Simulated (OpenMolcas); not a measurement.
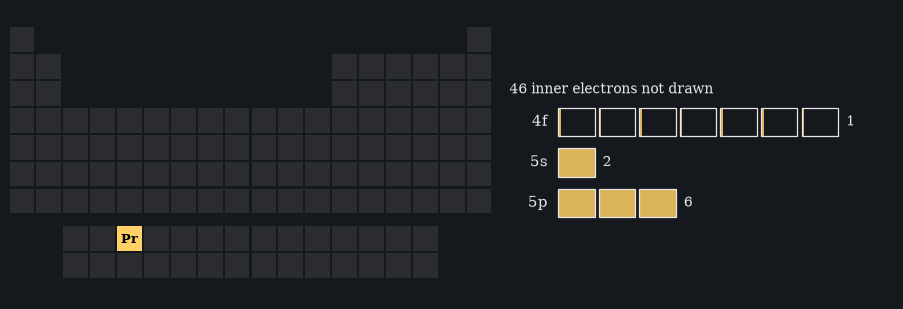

Left, the place of praseodymium in the periodic table; right, the outer shells of the leading configuration of the lowest level: a box for each of the 2l + 1 orbitals, shaded by the share of the shell that is filled, with the electron count at the right.

Multiconfigurational calculation for Pr⁴⁺

Pr⁴⁺, among 6 point charges of −1 e at 2.71 Å, trigonal antiprism (D3d), axial distortion 0.97, whose field is part of the energies. Computed at this level: state-averaged CASSCF, active space 1 electron in the shell 4f, basis ANO-RCC-VTZP, DKH2 scalar Hamiltonian, spin-orbit coupling by RASSI with atomic mean-field integrals (OpenMolcas).

**Input file**
```
&GATEWAY
Coord
1

Pr 0.0 0.0 0.0
Basis=ANO-RCC-VTZP
Group=XYZ
NoMove
AngMom=0.0 0.0 0.0
AMFI
XField
3 Angstrom 0
0.000000 2.166962 1.627383 -1.000000
1.876644 -1.083481 1.627383 -1.000000
1.876644 1.083481 -1.627383 -1.000000
&SEWARD
&RASSCF
FileOrb=start.orb
Symmetry=2
Spin=2
nActEl=1 0 0
Inactive=15 12
Ras2=0 7
CIRoot=7 7 1
SDav=7
CIMx=300
Iter=120 100
PrWF=0.3
OrbListing=Nothing
MaxOrb=0
>>> COPY $Project.JobIph JOB001
&RASSI
NrOfJobIphs=1 7
1 2 3 4 5 6 7
IphNames
JOB001
EJob
SpinOrbit
DIPRint=1.0
SOCoupling=1000.0
Subsets=2
Property=9
'ANGMOM' 1 'ANGMOM' 2 'ANGMOM' 3 'MLTPL  1' 1 'MLTPL  1' 2 'MLTPL  1' 3
'AMFI' 1 'AMFI' 2 'AMFI' 3
SOProperty=3
'ANGMOM' 1 'ANGMOM' 2 'ANGMOM' 3
```

The file start.orb holds starting orbitals from an earlier step. A driver script formed the levels outside the program, from RASSI's spin-orbit matrix and the active-space energies, averaged over the components of each term or state.

Run as:
```bash
OMP_NUM_THREADS=1 MOLCAS_MEM=2252 MOLCAS_PROJECT=a pymolcas a.inp > a.log  # once for each step of the input, in one work folder
```

**The program's output (extracts)**
```
--- SEWARD ---
Basis set label: PR.ANO-RCC...8S7P5D3F2G1H.

      Electronic valence basis set:
      ------------------
      Associated Effective Charge  59.000000 au
      Associated Actual Charge     59.000000 au
      Nuclear Model: Point charge

      Shell  nPrim  nBasis  Cartesian Spherical Contaminant
         s      25       8        X
         p      22       7        X
         d      15       5                 X
         f      11       3                 X
         g       4       2                 X
         h       2       1                 X
                  Relativistic Douglas-Kroll-Hess integrals:
                    - DKH order of Hamiltonian: 2
                    - DKH order of Properties : 0
                  Atomic mean-field integrals
--- RASSCF ---
Wave function specifications:
      -----------------------------

      Number of closed shell electrons          54
      Number of electrons in active shells       1
      Max number of holes in RAS1 space          0
      Max nr of electrons in RAS3 space          0
      Number of inactive orbitals               27
      Number of active orbitals                  7
      Number of secondary orbitals              70
      Spin quantum number                      0.5
      State symmetry                             2
Orbital specifications:
      -----------------------

      Symmetry species                           1   2
                                                ag  au
      Frozen orbitals                            0   0
      Inactive orbitals                         15  12
      Active orbitals                            0   7
      RAS1 orbitals                              0   0
      RAS2 orbitals                              0   7
      RAS3 orbitals                              0   0
      Secondary orbitals                        36  34
      Deleted orbitals                           0   0
      Number of basis functions                 51  53
      Number of CSFs                             7
      Number of root(s) required                 7
      Iter CI   SX   CI       RASSCF       Energy    max ROT     max BLB   max BLB  Level Ln srch  Step   QN
          iter iter root      energy       change     param      element    value   shift minimum  type update
 Nr of preliminary CI iterations:   1
      Total energies have been shifted. Add                -9000.00 au
        1   1    9    0  -231.48400669    0.00E+00  -1.67E-01*  12  25 2 -4.53E-01*  0.00   0.00    SX    NO
        2   1   11    0  -231.78075754   -2.97E-01* -7.41E-02   12  26 1  1.11E-01*  0.13   0.00    SX    NO
        3   1   10    0  -231.79749640   -1.67E-02* -4.53E-02   12  25 2 -2.79E-02*  0.02   0.00    SX    NO
        4   1   11    0  -231.79927296   -1.78E-03* -3.10E-02   12  26 1  1.33E-02*  0.07   0.00    SX    NO
        5   1   10    0  -231.79969639   -4.23E-04*  1.13E-02   12  26 1 -5.78E-03*  0.04   0.61    QN   YES
        6   1    9    0  -231.80001480   -3.18E-04*  5.71E-03   13  27 1 -1.13E-03*  0.05   1.03    QN   YES
        7   1    9    0  -231.80001319    1.61E-06* -5.15E-03   12  26 1  6.83E-04*  0.05   0.48    SX   YES
        8   1    8    0  -231.80002005   -6.86E-06* -1.89E-03   14  20 2 -3.19E-04*  0.05   0.65    QN   YES
        9   1    7    0  -231.80002306   -3.02E-06*  2.87E-04   13  27 1 -5.36E-05   0.05   0.99    QN   YES
       10   1    7    0  -231.80002307   -7.64E-09  -3.37E-04   12  26 1  2.54E-05   0.05   0.55    SX   YES
      Convergence after 10 iterations
       11   1    7    0  -231.80002307   -3.51E-10  -3.37E-04   13  22 2 -2.92E-05   0.05   0.55    SX   YES
      Natural orbitals and occupation numbers for root  1
      sym 2:   1.000000   0.000000   0.000000   0.000000   0.000000   0.000000   0.000000
      Natural orbitals and occupation numbers for root  2
      sym 2:  -0.000000   0.000000   0.000000   0.000000  -0.000000  -0.000000   1.000000
      Natural orbitals and occupation numbers for root  3
      sym 2:   0.000000   1.000000   0.000000   0.000000  -0.000000   0.000000   0.000000
::    RASSCF root number  1 Total energy:  -9231.80081692
::    RASSCF root number  2 Total energy:  -9231.80053682
::    RASSCF root number  3 Total energy:  -9231.80001383
::    RASSCF root number  4 Total energy:  -9231.80001383
::    RASSCF root number  5 Total energy:  -9231.79964637
::    RASSCF root number  6 Total energy:  -9231.79956687
::    RASSCF root number  7 Total energy:  -9231.79956687
--- RASSI ---
SPIN-FREE ENERGIES:
  (Shifted by EMIN (a.u.) =      -9231.8008169206)

 SF State       Relative EMIN(au)   Rel lowest level(eV)    D:o, cm**(-1)      L_eff

     1             0.0000000000        0.0000000000              0.0000         3.0
     2             0.0002801052        0.0076220496             61.4760         3.0
     3             0.0008030894        0.0218531749            176.2577         3.0
     4             0.0008030898        0.0218531877            176.2578         3.0
     5             0.0011705497        0.0318522796            256.9060         3.0
     6             0.0012500533        0.0340156819            274.3550         3.0
     7             0.0012500537        0.0340156948            274.3551         3.0
     Dipole printing threshold changed to   1.00000000E+00
Eigenvalues of complex Hamiltonian:
   -----------------------------------
  (Shifted by EMIN (a.u.) =      -9231.8008169206)

 SO State       Relative EMIN(au)   Rel lowest level(eV)    D:o, cm**(-1)     J-value

     1            -0.0080053083        0.0000000000              0.0000         1.5
     2            -0.0080053083        0.0000000000              0.0000         1.5
     3            -0.0072668136        0.0200954623            162.0808         2.3
     4            -0.0072668136        0.0200954623            162.0808         2.3
     5            -0.0072372242        0.0209006314            168.5750         2.1
     6            -0.0072372242        0.0209006314            168.5750         2.1
     7             0.0064011597        0.3920199645           3161.8542         1.9
     8             0.0064011597        0.3920199645           3161.8542         1.9
     9             0.0070081681        0.4085375046           3295.0772         2.9
    10             0.0070081681        0.4085375046           3295.0772         2.9
    11             0.0072161263        0.4141963351           3340.7187         3.2
    12             0.0072161263        0.4141963351           3340.7187         3.2
    13             0.0074408331        0.4203109176           3390.0362         3.0
    14             0.0074408331        0.4203109176           3390.0362         3.0
Weights of the five most important spin-orbit-free states for each spin-orbit state.

 SO State  Total energy (au)           Spin-free states, spin, and weights
 -------------------------------------------------------------------------------------------------------
    1        -0.008005       1 0.5  0.4380    2 0.5  0.3530    3 0.5  0.0967    4 0.5  0.0967    5 0.5  0.0063
    2        -0.008005       1 0.5  0.4380    2 0.5  0.3530    3 0.5  0.0967    4 0.5  0.0967    5 0.5  0.0063
    3        -0.007267       5 0.5  0.4131    6 0.5  0.1307    7 0.5  0.1307    3 0.5  0.1168    4 0.5  0.1168
    4        -0.007267       5 0.5  0.4131    6 0.5  0.1307    7 0.5  0.1307    3 0.5  0.1168    4 0.5  0.1168
    5        -0.007237       7 0.5  0.2809    6 0.5  0.2809    4 0.5  0.2191    3 0.5  0.2191    5 0.5  0.0000
    6        -0.007237       7 0.5  0.2809    6 0.5  0.2809    4 0.5  0.2191    3 0.5  0.2191    5 0.5  0.0000
    7         0.006401       1 0.5  0.5189    2 0.5  0.3835    3 0.5  0.0402    4 0.5  0.0402    5 0.5  0.0118
    8         0.006401       1 0.5  0.5189    2 0.5  0.3835    3 0.5  0.0402    4 0.5  0.0402    5 0.5  0.0118
    9         0.007008       3 0.5  0.2464    4 0.5  0.2464    5 0.5  0.1965    2 0.5  0.1785    6 0.5  0.0488
   10         0.007008       3 0.5  0.2464    4 0.5  0.2464    5 0.5  0.1965    2 0.5  0.1785    6 0.5  0.0488
   11         0.007216       4 0.5  0.2809    3 0.5  0.2809    6 0.5  0.2191    7 0.5  0.2191    5 0.5  0.0000
   12         0.007216       4 0.5  0.2809    3 0.5  0.2809    6 0.5  0.2191    7 0.5  0.2191    5 0.5  0.0000
```

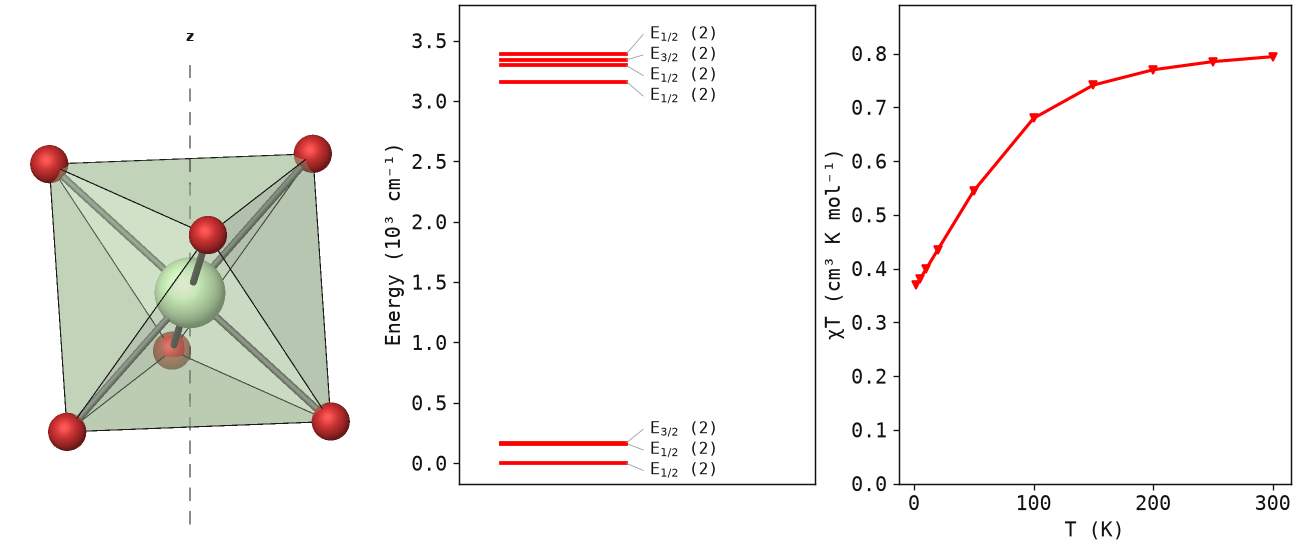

Pr⁴⁺ (4f) among 6 point charges of −1 e at 2.71 Å, arranged as: trigonal antiprism (D3d), axial distortion 0.97, with its levels and susceptibility. Labels give the representation in O, Td, D4 or D3 as the site allows (double group for half-integer spin) where it could be assigned and, in brackets, the degeneracy; spin-free states, where drawn, share the zero of the spin-orbit levels. Powder susceptibility by Van Vleck's formula. The ground level is E₁/₂, a Kramers doublet, 100 % from states of spin multiplicity 2, effective J = 2.50, with |mJ| = 5/2 the largest share (82 %). Its principal g values are 0.43, 0.43 and 3.35, easy-axis. The next level lies at 162 cm⁻¹ (E₁/₂). The lowest J multiplet spreads over 169 cm⁻¹. χT is 0.369 cm³ K mol⁻¹ at 2 K and 0.794 at 300 K, an effective moment of 2.52 μB.

**Results in brief**

- outcome: converged
- energy of the lowest spin-free term: −9231.80082 hartree
- energy of the lowest spin-orbit level: −9231.80882 hartree
- largest spread among components of a term: 0.0 cm⁻¹
- hardware: 1 CPU thread, shared host
- wall time: 3 s

**Notes**

Caveats: point charges have no covalency.
